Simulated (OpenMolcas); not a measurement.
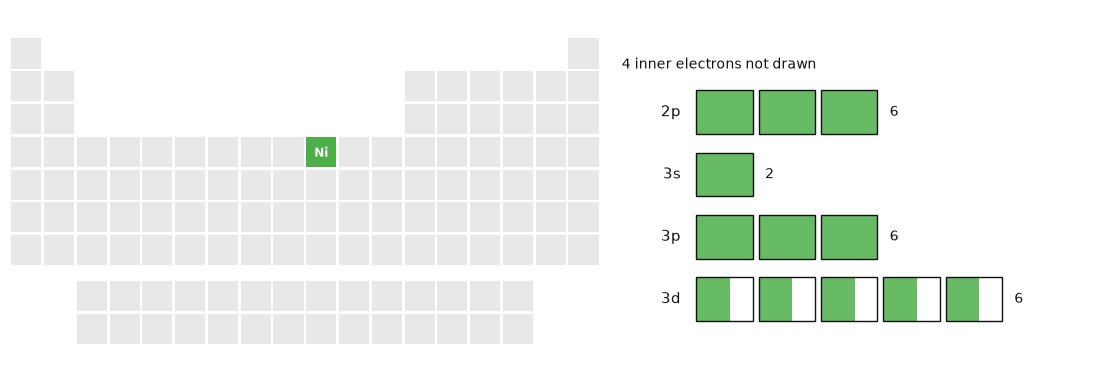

Left, the place of nickel in the periodic table; right, the outer shells of the leading configuration of the lowest level: a box for each of the 2l + 1 orbitals, shaded by the share of the shell that is filled, with the electron count at the right.

**Run report: Ni⁴⁺, multiconfigurational calculation (part 1 of 2)**

Ni⁴⁺, among 6 point charges of −1.5 e at 1.95 Å, tetragonal octahedron (D4h), axial distortion 0.9, whose field is part of the energies. Computed at this level: state-averaged CASSCF, active space 6 electrons in the shell 3d, basis ANO-RCC-VDZP, DKH2 scalar Hamiltonian, spin-orbit coupling by RASSI with atomic mean-field integrals (OpenMolcas).

**Summary**

| quantity | value |
| --- | --- |
| outcome | converged |
| energy of the lowest spin-free term | −1525.14376 hartree |
| energy of the lowest spin-orbit level | −1525.14570 hartree |
| largest spread among components of a term | 0.0 cm⁻¹ |
| hardware | 1 thread of Arm Neoverse V1, 24 GiB of memory available, shared host |
| wall time | 23 s |

**Notes**

Without dynamic correlation the splittings between terms come out too large, often by 20 to 50 %. To bear in mind: point charges lack covalency, field too small at true ligand charges; small active space favours high spin, ground spin may be wrong.

**Input**
```
&GATEWAY
Coord
1

Ni 0.0 0.0 0.0
Basis=ANO-RCC-VDZP
Group=XYZ
NoMove
AngMom=0.0 0.0 0.0
AMFI
XField
3 Angstrom 0
1.950000 0.000000 0.000000 -1.500000
0.000000 1.950000 0.000000 -1.500000
0.000000 0.000000 1.755000 -1.500000
&SEWARD
&RASSCF
FileOrb=start.orb
Symmetry=1
Spin=5
nActEl=6 0 0
Inactive=3 6
Ras2=5 0
CIRoot=5 5 1
SDav=5
CIMx=300
Iter=120 100
PrWF=0.3
OrbListing=Nothing
MaxOrb=0
>>> COPY $Project.JobIph JOB001
&RASSCF
FileOrb=start.orb
Symmetry=1
Spin=3
nActEl=6 0 0
Inactive=3 6
Ras2=5 0
CIRoot=45 45 1
SDav=45
CIMx=300
Iter=120 100
PrWF=0.3
OrbListing=Nothing
MaxOrb=0
>>> COPY $Project.JobIph JOB002
&RASSCF
FileOrb=start.orb
Symmetry=1
Spin=1
nActEl=6 0 0
Inactive=3 6
Ras2=5 0
CIRoot=50 50 1
SDav=50
CIMx=300
Iter=120 100
PrWF=0.3
OrbListing=Nothing
MaxOrb=0
>>> COPY $Project.JobIph JOB003
&RASSI
NrOfJobIphs=3 5 45 50
1 2 3 4 5
1 2 3 4 5 6 7 8 9 10 11 12 13 14 15 16 17 18 19 20 21 22 23 24 25 26 27
28 29 30 31 32 33 34 35 36 37 38 39 40 41 42 43 44 45
1 2 3 4 5 6 7 8 9 10 11 12 13 14 15 16 17 18 19 20 21 22 23 24 25 26 27
28 29 30 31 32 33 34 35 36 37 38 39 40 41 42 43 44 45 46 47 48 49 50
IphNames
JOB001
JOB002
JOB003
EJob
SpinOrbit
DIPRint=1.0
SOCoupling=1000.0
Subsets=2
Property=9
'ANGMOM' 1 'ANGMOM' 2 'ANGMOM' 3 'MLTPL  1' 1 'MLTPL  1' 2 'MLTPL  1' 3
'AMFI' 1 'AMFI' 2 'AMFI' 3
SOProperty=3
'ANGMOM' 1 'ANGMOM' 2 'ANGMOM' 3
```

The file start.orb holds starting orbitals from an earlier step. A driver script formed the levels outside the program, from RASSI's spin-orbit matrix and the active-space energies, averaged over the components of each term or state.

Command:
```bash
OMP_NUM_THREADS=1 MOLCAS_MEM=1689 MOLCAS_PROJECT=a pymolcas a.inp > a.log  # once for each step of the input, in one work folder
```

**Output (extracts)**
```
--- SEWARD ---
Basis set label: NI.ANO-RCC...5S4P2D1F.

      Electronic valence basis set:
      ------------------
      Associated Effective Charge  28.000000 au
      Associated Actual Charge     28.000000 au
      Nuclear Model: Point charge

      Shell  nPrim  nBasis  Cartesian Spherical Contaminant
         s      21       5        X
         p      15       4        X
         d      10       2                 X
         f       6       1                 X
                  Relativistic Douglas-Kroll-Hess integrals:
                    - DKH order of Hamiltonian: 2
                    - DKH order of Properties : 0
                  Atomic mean-field integrals
--- RASSCF ---
Wave function specifications:
      -----------------------------

      Number of closed shell electrons          18
      Number of electrons in active shells       6
      Max number of holes in RAS1 space          0
      Max nr of electrons in RAS3 space          0
      Number of inactive orbitals                9
      Number of active orbitals                  5
      Number of secondary orbitals              20
      Spin quantum number                      2.0
      State symmetry                             1
Orbital specifications:
      -----------------------

      Symmetry species                           1   2
                                                ag  au
      Frozen orbitals                            0   0
      Inactive orbitals                          3   6
      Active orbitals                            5   0
      RAS1 orbitals                              0   0
      RAS2 orbitals                              5   0
      RAS3 orbitals                              0   0
      Secondary orbitals                         7  13
      Deleted orbitals                           0   0
      Number of basis functions                 15  19
      Number of CSFs                             5
      Number of root(s) required                 5
      Iter CI   SX   CI       RASSCF       Energy    max ROT     max BLB   max BLB  Level Ln srch  Step   QN
          iter iter root      energy       change     param      element    value   shift minimum  type update
 Nr of preliminary CI iterations:   1
      Total energies have been shifted. Add                -1000.00 au
        1   1    6    0  -524.24589697    0.00E+00  -2.12E-01*   6  13 1  8.88E-01*  0.00   0.00    SX    NO
        2   1    5    0  -525.08711375   -8.41E-01* -3.97E-02    5  11 2  4.09E-01*  0.00   0.00    SX    NO
        3   1    5    0  -525.12333960   -3.62E-02* -3.31E-02    6  12 2 -1.00E-01*  0.00   0.00    SX    NO
        4   1    5    0  -525.13081549   -7.48E-03*  1.80E-02    5  11 2  7.53E-02*  0.00   0.00    SX    NO
        5   1    5    0  -525.13311778   -2.30E-03* -6.66E-03    6  12 2 -4.21E-02*  0.00   0.63    QN   YES
        6   1    4    0  -525.13441357   -1.30E-03*  3.07E-04    6  12 2 -1.20E-03*  0.00   1.04    QN   YES
        7   1    3    0  -525.13441553   -1.96E-06*  4.15E-06    5  11 2  5.75E-05   0.00   1.00    QN   YES
        8   1    3    0  -525.13441553   -1.30E-09  -5.95E-07    4  10 2  7.02E-06   0.00   1.14    QN   YES
      Convergence after  8 iterations
        9   1    3    0  -525.13441553   -2.14E-11  -5.95E-07    6  10 1 -2.57E-08   0.00   1.14    QN   YES
      Natural orbitals and occupation numbers for root  1
      sym 1:   2.000000   1.000000   1.000000   1.000000   1.000000
      Natural orbitals and occupation numbers for root  2
      sym 1:   2.000000   1.000000   1.000000   1.000000   1.000000
      Natural orbitals and occupation numbers for root  3
      sym 1:   1.000000   2.000000   1.000000   1.000000   1.000000
::    RASSCF root number  1 Total energy:  -1525.14376065
::    RASSCF root number  2 Total energy:  -1525.13623400
::    RASSCF root number  3 Total energy:  -1525.13623400
::    RASSCF root number  4 Total energy:  -1525.13456525
::    RASSCF root number  5 Total energy:  -1525.12128374
--- RASSCF ---
Wave function specifications:
      -----------------------------

      Number of closed shell electrons          18
      Number of electrons in active shells       6
      Max number of holes in RAS1 space          0
      Max nr of electrons in RAS3 space          0
      Number of inactive orbitals                9
      Number of active orbitals                  5
      Number of secondary orbitals              20
      Spin quantum number                      1.0
      State symmetry                             1
Orbital specifications:
      -----------------------

      Symmetry species                           1   2
                                                ag  au
      Frozen orbitals                            0   0
      Inactive orbitals                          3   6
      Active orbitals                            5   0
      RAS1 orbitals                              0   0
      RAS2 orbitals                              5   0
      RAS3 orbitals                              0   0
      Secondary orbitals                         7  13
      Deleted orbitals                           0   0
      Number of basis functions                 15  19
      Number of CSFs                            45
      Number of root(s) required                45
      Iter CI   SX   CI       RASSCF       Energy    max ROT     max BLB   max BLB  Level Ln srch  Step   QN
          iter iter root      energy       change     param      element    value   shift minimum  type update
 Nr of preliminary CI iterations:   1
      Total energies have been shifted. Add                -1000.00 au
        1   1    4    0  -524.93098390    0.00E+00   8.69E-03    6  13 1 -2.40E-02*  0.00   0.00    SX    NO
        2   1    4    0  -524.93161915   -6.35E-04* -3.45E-03    6  12 2 -1.90E-02*  0.00   0.00    SX    NO
        3   1    4    0  -524.93173800   -1.19E-04* -2.28E-03    6  12 2  9.06E-03*  0.00   0.00    SX    NO
        4   1    4    0  -524.93177848   -4.05E-05* -1.34E-03    6  12 2 -5.71E-03*  0.00   0.00    SX    NO
        5   1    4    0  -524.93179306   -1.46E-05* -5.02E-04    6  12 2  3.39E-03*  0.00   0.63    QN   YES
        6   1    3    0  -524.93180119   -8.14E-06*  1.06E-06    6  13 1 -4.42E-06   0.00   1.00    QN   YES
        7   1    2    0  -524.93180119   -2.77E-11  -2.61E-08    6  12 2 -2.21E-07   0.00   1.01    QN   YES
      Convergence after  7 iterations
        8   1    2    0  -524.93180119   -6.82E-13  -2.61E-08    6  12 2 -3.09E-08   0.00   1.01    QN   YES
      Natural orbitals and occupation numbers for root  1
      sym 1:   1.612206   1.077897   0.436853   1.612206   1.260838
      Natural orbitals and occupation numbers for root  2
      sym 1:   1.537079   0.832578   0.720007   1.691906   1.218430
      Natural orbitals and occupation numbers for root  3
      sym 1:   1.218430   0.832578   0.720007   1.691906   1.537079
::    RASSCF root number  1 Total energy:  -1525.01091247
::    RASSCF root number  2 Total energy:  -1525.00976299
::    RASSCF root number  3 Total energy:  -1525.00976299
::    RASSCF root number  4 Total energy:  -1525.00698500
::    RASSCF root number  5 Total energy:  -1525.00470514
::    RASSCF root number  6 Total energy:  -1525.00470514
::    RASSCF root number  7 Total energy:  -1525.00228821
::    RASSCF root number  8 Total energy:  -1525.00228821
::    RASSCF root number  9 Total energy:  -1525.00055246
::    RASSCF root number 10 Total energy:  -1525.00007491
::    RASSCF root number 11 Total energy:  -1524.99936416
::    RASSCF root number 12 Total energy:  -1524.99127437
::    RASSCF root number 13 Total energy:  -1524.98816481
::    RASSCF root number 14 Total energy:  -1524.98816481
::    RASSCF root number 15 Total energy:  -1524.98262176
::    RASSCF root number 16 Total energy:  -1524.98262176
::    RASSCF root number 17 Total energy:  -1524.98175463
::    RASSCF root number 18 Total energy:  -1524.97984488
::    RASSCF root number 19 Total energy:  -1524.97984488
::    RASSCF root number 20 Total energy:  -1524.97974384
::    RASSCF root number 21 Total energy:  -1524.97832915
::    RASSCF root number 22 Total energy:  -1524.97149236
::    RASSCF root number 23 Total energy:  -1524.97149236
::    RASSCF root number 24 Total energy:  -1524.97136430
::    RASSCF root number 25 Total energy:  -1524.96729153
::    RASSCF root number 26 Total energy:  -1524.96561178
::    RASSCF root number 27 Total energy:  -1524.96298783
::    RASSCF root number 28 Total energy:  -1524.96298783
::    RASSCF root number 29 Total energy:  -1524.96190246
::    RASSCF root number 30 Total energy:  -1524.96131530
--- RASSCF ---
Wave function specifications:
      -----------------------------

      Number of closed shell electrons          18
      Number of electrons in active shells       6
      Max number of holes in RAS1 space          0
      Max nr of electrons in RAS3 space          0
      Number of inactive orbitals                9
      Number of active orbitals                  5
      Number of secondary orbitals              20
      Spin quantum number                      0.0
      State symmetry                             1
Orbital specifications:
      -----------------------

      Symmetry species                           1   2
                                                ag  au
      Frozen orbitals                            0   0
      Inactive orbitals                          3   6
      Active orbitals                            5   0
      RAS1 orbitals                              0   0
      RAS2 orbitals                              5   0
      RAS3 orbitals                              0   0
      Secondary orbitals                         7  13
      Deleted orbitals                           0   0
      Number of basis functions                 15  19
      Number of CSFs                            50
      Number of root(s) required                50
      Iter CI   SX   CI       RASSCF       Energy    max ROT     max BLB   max BLB  Level Ln srch  Step   QN
          iter iter root      energy       change     param      element    value   shift minimum  type update
 Nr of preliminary CI iterations:   1
      Total energies have been shifted. Add                -1000.00 au
        1   1    4    0  -524.83090286    0.00E+00  -4.06E-03    6  13 1 -1.13E-02*  0.00   0.00    SX    NO
        2   1    4    0  -524.83106168   -1.59E-04* -1.61E-03    6  12 2 -9.54E-03*  0.00   0.00    SX    NO
        3   1    4    0  -524.83109139   -2.97E-05* -1.07E-03    6  12 2  4.55E-03*  0.00   0.00    SX    NO
        4   1    4    0  -524.83110161   -1.02E-05* -6.27E-04    6  12 2 -2.88E-03*  0.00   0.00    SX    NO
        5   1    4    0  -524.83110529   -3.68E-06* -2.36E-04    6  12 2  1.71E-03*  0.00   0.62    QN   YES
        6   1    2    0  -524.83110736   -2.07E-06*  3.25E-07    6  13 1 -1.27E-06   0.00   1.00    QN   YES
        7   1    2    0  -524.83110736   -1.59E-12  -1.61E-08    4  11 2 -1.62E-07   0.00   2.50    QN   YES
      Convergence after  7 iterations
        8   1    2    0  -524.83110736   -4.55E-13  -1.61E-08    6  12 2 -1.54E-08   0.00   2.50    QN   YES
      Natural orbitals and occupation numbers for root  1
      sym 1:   1.855356   0.260877   0.291631   1.796068   1.796068
      Natural orbitals and occupation numbers for root  2
      sym 1:   1.905129   0.971378   0.372064   1.667274   1.084155
      Natural orbitals and occupation numbers for root  3
      sym 1:   1.905129   0.372064   0.971378   1.084155   1.667274
::    RASSCF root number  1 Total energy:  -1524.95015096
::    RASSCF root number  2 Total energy:  -1524.94575830
::    RASSCF root number  3 Total energy:  -1524.94575830
::    RASSCF root number  4 Total energy:  -1524.94574769
::    RASSCF root number  5 Total energy:  -1524.94272410
::    RASSCF root number  6 Total energy:  -1524.93946299
::    RASSCF root number  7 Total energy:  -1524.93946299
::    RASSCF root number  8 Total energy:  -1524.93763366
::    RASSCF root number  9 Total energy:  -1524.93546876
::    RASSCF root number 10 Total energy:  -1524.93469361
::    RASSCF root number 11 Total energy:  -1524.93469361
::    RASSCF root number 12 Total energy:  -1524.93032209
::    RASSCF root number 13 Total energy:  -1524.92953449
::    RASSCF root number 14 Total energy:  -1524.92765336
::    RASSCF root number 15 Total energy:  -1524.92519636
::    RASSCF root number 16 Total energy:  -1524.92498952
::    RASSCF root number 17 Total energy:  -1524.92498952
::    RASSCF root number 18 Total energy:  -1524.92360593
::    RASSCF root number 19 Total energy:  -1524.92185598
::    RASSCF root number 20 Total energy:  -1524.91779181
::    RASSCF root number 21 Total energy:  -1524.91779181
::    RASSCF root number 22 Total energy:  -1524.91708382
::    RASSCF root number 23 Total energy:  -1524.89082900
::    RASSCF root number 24 Total energy:  -1524.88048777
::    RASSCF root number 25 Total energy:  -1524.88048777
::    RASSCF root number 26 Total energy:  -1524.87345968
::    RASSCF root number 27 Total energy:  -1524.86899623
::    RASSCF root number 28 Total energy:  -1524.86611524
::    RASSCF root number 29 Total energy:  -1524.83769553
::    RASSCF root number 30 Total energy:  -1524.83592060
```

(Continued in part 2.)
